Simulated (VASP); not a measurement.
# A VASP study of Al2CoO4 (r2SCAN): structure first, properties next, part 3 of 6

Aim: relax Al2CoO4, then compute properties on the relaxed cell. The start is a computed cell from the Materials Project.

VASP 6.6.1; r2SCAN, spin-polarised from a ferromagnetic start; plane waves and PAW (Al, Co, O).

Still holding for the runs below: The magnetic state follows from one typed start and may not be the lowest. Experiment finds antiferromagnetic order in this phase (below 6.5 K, arxiv:1607.05309), so this ferromagnetic run describes another state.

So far, gap on the k-mesh (eV): step 2 (relaxing cell and atoms (r2SCAN)) 2.10; step 3 (single point with fields (r2SCAN)) 2.10. The relaxed cell has a = 8.088 Å (conventional setting).

## (4) Bands along the symmetry lines (r2SCAN)

The mesh alone shows little of the dispersion and can miss band extrema, so KPOINTS_OPT adds a path through the symmetry points after the self-consistent cycle.

INCAR reads:

```
SYSTEM = Al2CoO4
PREC = Accurate
ENCUT = 520
EDIFF = 1E-06
NELM = 100
ISMEAR = 0
SIGMA = 0.05
LREAL = .FALSE.
ALGO = Normal
METAGGA = R2SCAN
LASPH = .TRUE.
NBANDS = 82
ISPIN = 2
MAGMOM = 0.003 0.003 0.003 0.003 2.647 2.647 0.056 0.056 0.056 0.056 0.056 0.056 0.056 0.056
LMAXMIX = 4
LORBIT = 11
LWAVE = .FALSE.
LCHARG = .FALSE.
KPAR = 8
```

POSCAR reads:

```
Al2CoO4
1.0
    0.0000000000      4.0440252571      4.0440252571
    4.0440252571      0.0000000000      4.0440252571
    4.0440252571      4.0440252571      0.0000000000
Al Co O
4 2 8
Direct
    0.6250000000      0.1250000000      0.6250000000
    0.1250000000      0.6250000000      0.6250000000
    0.6250000000      0.6250000000      0.1250000000
    0.6250000000      0.6250000000      0.6250000000
    0.0000000000      0.0000000000      0.0000000000
    0.2500000000      0.2500000000      0.2500000000
    0.3894339991      0.8316980128      0.3894339991
    0.8605660009      0.8605660009      0.8605660009
    0.3894339991      0.3894339991      0.8316980128
    0.8316980128      0.3894339991      0.3894339991
    0.4183019872      0.8605660009      0.8605660009
    0.8605660009      0.8605660009      0.4183019872
    0.3894339991      0.3894339991      0.3894339991
    0.8605660009      0.4183019872      0.8605660009
```

KPOINTS reads:

```
Automatic mesh
0
Gamma
5 5 5
0 0 0
```

KPOINTS_OPT reads:

```
Line mode
12
Line-mode
Reciprocal
  0.00000000   0.00000000   0.00000000 GAMMA
  0.50000000   0.00000000   0.50000000 X

  0.50000000   0.00000000   0.50000000 X
  0.50000000   0.25000000   0.75000000 W

  0.50000000   0.25000000   0.75000000 W
  0.37500000   0.37500000   0.75000000 K

  0.37500000   0.37500000   0.75000000 K
  0.00000000   0.00000000   0.00000000 GAMMA

  0.00000000   0.00000000   0.00000000 GAMMA
  0.50000000   0.50000000   0.50000000 L

  0.50000000   0.50000000   0.50000000 L
  0.62500000   0.25000000   0.62500000 U

  0.62500000   0.25000000   0.62500000 U
  0.50000000   0.25000000   0.75000000 W

  0.50000000   0.25000000   0.75000000 W
  0.50000000   0.50000000   0.50000000 L

  0.50000000   0.50000000   0.50000000 L
  0.37500000   0.37500000   0.75000000 K

  0.62500000   0.25000000   0.62500000 U
  0.50000000   0.00000000   0.50000000 X
```

PAW data sets: Al, Co and O (PBE family, release 64).

Launch:

```sh
> mpirun -np 8 vasp_std
```

The log of the run:

```text
[banner, memory and clock lines left out]
running    8 mpi-ranks, on    1 nodes
 distrk:  each k-point on    1 cores,    8 groups
 distr:  one band on    1 cores,    1 groups

 POSCAR found type information on POSCAR AlCoO
 POSCAR found :  3 types and      14 ions
 [... a notice as in an earlier step ...]

 [... a notice as in an earlier step ...]

 LDA part: xc-table for (None), standard interpolation
 POSCAR, INCAR and KPOINTS ok, starting setup
 FFT: planning ... GRIDC
 FFT: planning ... GRID_SOFT
 FFT: planning ... GRID
 WAVECAR not read
 entering main loop
       N       E                     dE             d eps       ncg     rms          rms(c)
DAV:   1     0.694252979390E+03    0.69425E+03   -0.32267E+04  3280   0.101E+03
DAV:   2    -0.800489101242E+02   -0.77430E+03   -0.68186E+03  3464   0.302E+02
DAV:   3    -0.173283202390E+03   -0.93234E+02   -0.88219E+02  3626   0.112E+02
DAV:   4    -0.176270148776E+03   -0.29869E+01   -0.29614E+01  3808   0.210E+01
DAV:   5    -0.176345973709E+03   -0.75825E-01   -0.75796E-01  4544   0.319E+00    0.337E+01
DAV:   6    -0.146990251640E+03    0.29356E+02   -0.11666E+02  4612   0.668E+01    0.644E+01
DAV:   7    -0.136853496463E+03    0.10137E+02   -0.35295E+01  4188   0.845E+01    0.136E+01
DAV:   8    -0.138877316021E+03   -0.20238E+01   -0.78740E+00  4290   0.142E+01    0.757E+00
DAV:   9    -0.139695119492E+03   -0.81780E+00   -0.78062E-01  4616   0.626E+00    0.315E+00
DAV:  10    -0.139727415001E+03   -0.32296E-01   -0.18095E-01  4436   0.390E+00    0.220E+00
DAV:  11    -0.139757011902E+03   -0.29597E-01   -0.37748E-02  3844   0.142E+00    0.929E-01
DAV:  12    -0.139757156039E+03   -0.14414E-03   -0.56025E-03  4310   0.440E-01    0.414E-01
DAV:  13    -0.139755806869E+03    0.13492E-02   -0.13015E-03  4566   0.633E-01    0.128E-01
DAV:  14    -0.139755876819E+03   -0.69950E-04   -0.10122E-03  4894   0.288E-01    0.328E-02
DAV:  15    -0.139755902263E+03   -0.25445E-04   -0.21822E-04  3614   0.613E-02    0.187E-02
DAV:  16    -0.139755899150E+03    0.31136E-05   -0.15612E-05  3980   0.168E-02    0.912E-03
DAV:  17    -0.139755895777E+03    0.33730E-05   -0.11209E-06  2992   0.921E-03    0.429E-03
DAV:  18    -0.139755897097E+03   -0.13204E-05   -0.86601E-07  2036   0.102E-02    0.155E-03
DAV:  19    -0.139755897309E+03   -0.21169E-06   -0.23413E-07  1802   0.198E-03
   1 F= -.13975590E+03 E0= -.13975590E+03  d E =-.150420E-13  mag=     6.0000
 Start KPOINTS_OPT (optional k-point list driver)
k-point batch [1-10\120]
       N       E                     dE             ncg
DAV:   1     0.767494298476E+04   -0.33779E+03     3280
DAV:   2     0.611458221349E+03   -0.70635E+04     3480
DAV:   3    -0.252846556167E+03   -0.86430E+03     3686
DAV:   4    -0.280616344894E+03   -0.27770E+02     3864
DAV:   5    -0.281307475047E+03   -0.69113E+00     4816
DAV:   6    -0.281313089114E+03   -0.56141E-02     4056
DAV:   7    -0.281313356277E+03   -0.26716E-03     4896
DAV:   8    -0.281313358582E+03   -0.23054E-05     3720
DAV:   9    -0.281313358679E+03   -0.96792E-07     2752
[...]
k-point batch [111-120\120]
       N       E                     dE             ncg
DAV:   1     0.755116883559E+04   -0.12459E+05     3280
DAV:   2     0.541340889561E+03   -0.70098E+04     3504
DAV:   3    -0.290052625565E+03   -0.83139E+03     3660
DAV:   4    -0.316235551627E+03   -0.26183E+02     3784
DAV:   5    -0.316915685351E+03   -0.68013E+00     4824
DAV:   6    -0.316920282713E+03   -0.45974E-02     3952
DAV:   7    -0.316920514964E+03   -0.23225E-03     4992
DAV:   8    -0.316920516992E+03   -0.20278E-05     3680
DAV:   9    -0.316920517094E+03   -0.10265E-06     2552
```

Elapsed: 24 min, on 8 MPI ranks of AMD EPYC 9R45, shared host; peak memory 4.6 GiB.

From OUTCAR (step 4):

```text
 Found     10 irreducible k-points:

   k-points           NKPTS =     10   k-points in BZ     NKDIM =     10   number of bands    NBANDS=     82

   NELECT =      78.0000    total number of electrons

 E-fermi :   7.2505

 spin component 1
 k-point     1 :       0.0000    0.0000    0.0000
  band No.  band energies     occupation
    ...
     38       5.6474      1.00000
     39       5.6474      1.00000
     40       6.1057      1.00000
     41       6.1057      1.00000
     42       6.1057      1.00000
     43      10.1894      0.00000
     44      14.1807      0.00000
     45      14.1807      0.00000
     46      14.1807      0.00000
     47      14.4937      0.00000
    ...

 k-point     2 :       0.2000    0.0000    0.0000
  band No.  band energies     occupation
    ...
     38       5.6155      1.00000
     39       5.6588      1.00000
     40       5.6588      1.00000
     41       6.0452      1.00000
     42       6.0453      1.00000
     43      10.8058      0.00000
     44      13.7913      0.00000
     45      14.4325      0.00000
     46      14.4326      0.00000
     47      14.6030      0.00000
    ...

 k-point     3 :       0.4000    0.0000    0.0000
  band No.  band energies     occupation
    ...
     38       5.5214      1.00000
     39       5.6862      1.00000
     40       5.6863      1.00000
     41       5.8918      1.00000
     42       5.8918      1.00000
     43      12.0052      0.00000
     44      13.1441      0.00000
     45      14.7208      0.00000
     46      15.0198      0.00000
     47      15.0198      0.00000
    ...

 k-point     4 :       0.2000    0.2000    0.0000
  band No.  band energies     occupation
    ...
     38       5.6719      1.00000
     39       5.6719      1.00000
     40       5.7166      1.00000
     41       5.9005      1.00000
     42       5.9005      1.00000
     43      11.0002      0.00000
     44      14.0531      0.00000
     45      14.3817      0.00000
     46      14.3818      0.00000
     47      14.6165      0.00000
    ...

  Total        0.0511261      0.0511261      0.0511261     -0.0000000     -0.0000000      0.0000000
  in kB        0.6192720      0.6192720      0.6192720     -0.0000000     -0.0000000      0.0000000
  external PRESSURE =       0.6192720 kB  Pullay stress =       0.0000000 kB

 POSITION                                       TOTAL-FORCE (eV/Angst)
 -----------------------------------------------------------------------------------
      3.03302      5.05503      3.03302         0.000000      0.000000      0.000000
      5.05503      3.03302      3.03302         0.000000      0.000000      0.000000
      3.03302      3.03302      5.05503         0.000000      0.000000      0.000000
      5.05503      5.05503      5.05503         0.000000      0.000000      0.000000
      0.00000      0.00000      0.00000         0.000000      0.000000      0.000000
      2.02201      2.02201      2.02201         0.000000      0.000000      0.000000
      4.93829      3.14976      4.93829        -0.003210      0.003210     -0.003210
      6.96030      6.96030      6.96030        -0.003210     -0.003210     -0.003210
      4.93829      4.93829      3.14976        -0.003210     -0.003210      0.003210
      3.14976      4.93829      4.93829         0.003210     -0.003210     -0.003210
      6.96030      5.17177      5.17177        -0.003210      0.003210      0.003210
      5.17177      5.17177      6.96030         0.003210      0.003210     -0.003210
      3.14976      3.14976      3.14976         0.003210      0.003210      0.003210
      5.17177      6.96030      5.17177         0.003210     -0.003210      0.003210
 -----------------------------------------------------------------------------------
    total drift:                               -0.000000     -0.000000      0.000000

  FREE ENERGIE OF THE ION-ELECTRON SYSTEM (eV)
  ---------------------------------------------------
  free  energy   TOTEN  =      -139.7558973088 eV

  energy  without entropy=     -139.7558973088  energy(sigma->0) =     -139.75589731

[... 10 parts as in an earlier step ...]

[... 9 further parts left out ...]
```

This step gave:

```yaml
bands: 82
fermi_energy: 7.250 eV
pressure: 0.06193 GPa
least_gap_on_mesh_and_path: 2.082 eV
least_direct_gap_on_mesh_and_path: 2.179 eV
valence_top_at_k: 0.4545, 0, 0.4545
conduction_bottom_at_k: 0.3182, 0.3182, 0.3182
least_direct_gap_at_k: 0.375, 0.375, 0.75
```

Spin up. The electronic bands at the labelled points (eV, zero at the valence-band top; v1 is the highest filled band, c1 the lowest empty one):

| point | v4 | v3 | v2 | v1 | c1 | c2 | c3 | c4 |
| --- | --- | --- | --- | --- | --- | --- | --- | --- |
| Γ | -1.36 | -0.90 | -0.90 | -0.90 | 3.18 | 7.17 | 7.17 | 7.17 |
| X | -1.31 | -1.31 | -1.30 | -1.30 | 6.19 | 6.19 | 8.14 | 8.14 |
| W | -1.38 | -1.38 | -1.22 | -1.22 | 6.34 | 6.34 | 7.71 | 7.71 |
| K | -1.46 | -1.36 | -1.33 | -1.12 | 6.14 | 6.39 | 7.37 | 8.30 |
| Γ | -1.36 | -0.90 | -0.90 | -0.90 | 3.18 | 7.17 | 7.17 | 7.17 |
| L | -1.30 | -1.30 | -1.17 | -1.17 | 5.42 | 5.82 | 7.74 | 8.14 |
| U | -1.46 | -1.36 | -1.33 | -1.12 | 6.14 | 6.39 | 7.37 | 8.30 |
| W | -1.38 | -1.38 | -1.22 | -1.22 | 6.34 | 6.34 | 7.71 | 7.71 |
| L | -1.30 | -1.30 | -1.17 | -1.17 | 5.42 | 5.82 | 7.74 | 8.14 |
| K | -1.46 | -1.36 | -1.33 | -1.12 | 6.14 | 6.39 | 7.37 | 8.30 |
| jump to U | -1.46 | -1.36 | -1.33 | -1.12 | 6.14 | 6.39 | 7.37 | 8.30 |
| X | -1.31 | -1.31 | -1.30 | -1.30 | 6.19 | 6.19 | 8.14 | 8.14 |

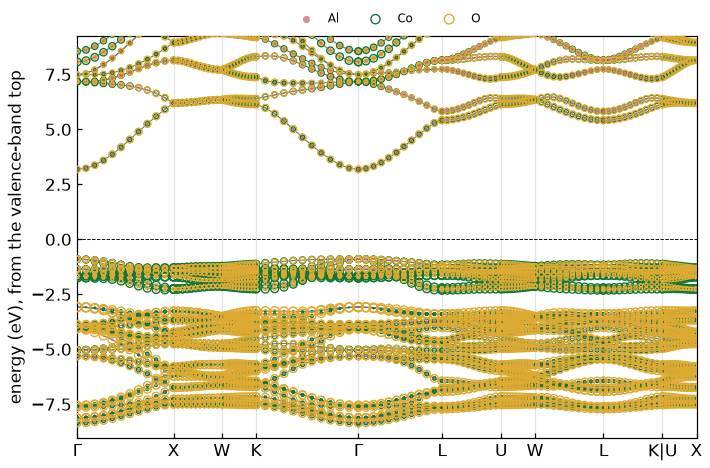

Electronic bands along the path; dots are coloured as in the legend, and their area grows with the weight.

Spin down. Electronic bands along the path, in eV, zero at the valence-band top; v1 is the highest filled band, c1 the lowest empty one:

| point | v4 | v3 | v2 | v1 | c1 | c2 | c3 | c4 |
| --- | --- | --- | --- | --- | --- | --- | --- | --- |
| Γ | -0.32 | -0.32 | -0.29 | -0.28 | 2.22 | 2.22 | 2.22 | 3.06 |
| X | -0.29 | -0.29 | 0.00 | 0.00 | 2.28 | 2.28 | 2.31 | 2.31 |
| W | -0.22 | -0.22 | -0.07 | -0.07 | 2.19 | 2.19 | 2.47 | 2.47 |
| K | -0.25 | -0.22 | -0.07 | -0.04 | 2.14 | 2.31 | 2.37 | 2.49 |
| Γ | -0.32 | -0.32 | -0.29 | -0.28 | 2.22 | 2.22 | 2.22 | 3.06 |
| L | -0.23 | -0.22 | -0.13 | -0.13 | 2.13 | 2.35 | 2.35 | 2.38 |
| U | -0.25 | -0.22 | -0.07 | -0.05 | 2.14 | 2.31 | 2.37 | 2.49 |
| W | -0.22 | -0.22 | -0.07 | -0.07 | 2.19 | 2.19 | 2.47 | 2.47 |
| L | -0.23 | -0.22 | -0.13 | -0.13 | 2.13 | 2.35 | 2.35 | 2.38 |
| K | -0.25 | -0.22 | -0.07 | -0.04 | 2.14 | 2.31 | 2.37 | 2.49 |
| jump to U | -0.25 | -0.22 | -0.07 | -0.05 | 2.14 | 2.31 | 2.37 | 2.49 |
| X | -0.29 | -0.29 | 0.00 | 0.00 | 2.28 | 2.28 | 2.31 | 2.31 |

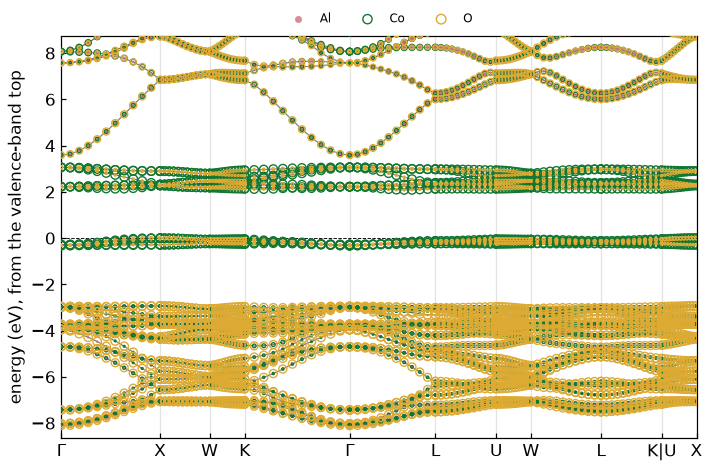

Electronic bands along the path; dots are coloured as in the legend, and their area grows with the weight.

The path lowers the gap by 0.02 eV against the mesh alone, so a band edge lies off the mesh.

Spin up: The path shows a direct gap of 4.08 eV (valence top at Γ, conduction bottom at Γ). Spin down: The path shows an indirect gap of 2.08 eV (valence top between Γ and X, conduction bottom between Γ and L). The least direct gap is 2.18 eV.

(Part 3 of 6 ends here.)

[Lines on the potential files, build, host, timing and source positions are cut from VASP's logs without a mark.]

[Logs are printed without paths, hosts, clocks, repeated set-up lines and the standing remarks that a program may print on its own settings, such as how far it seeks lower states.]

[Hosts, paths, dates, database ids (printed as entryN), source tags and the programs' standing remarks are cut or masked in the printed files.]

[A measured line is paired with the nearest computed mode of its activity, which favours agreement.]

[In band tables of VASP the shares of atoms and orbitals are scaled to a sum of 1 inside the atoms' spheres.]
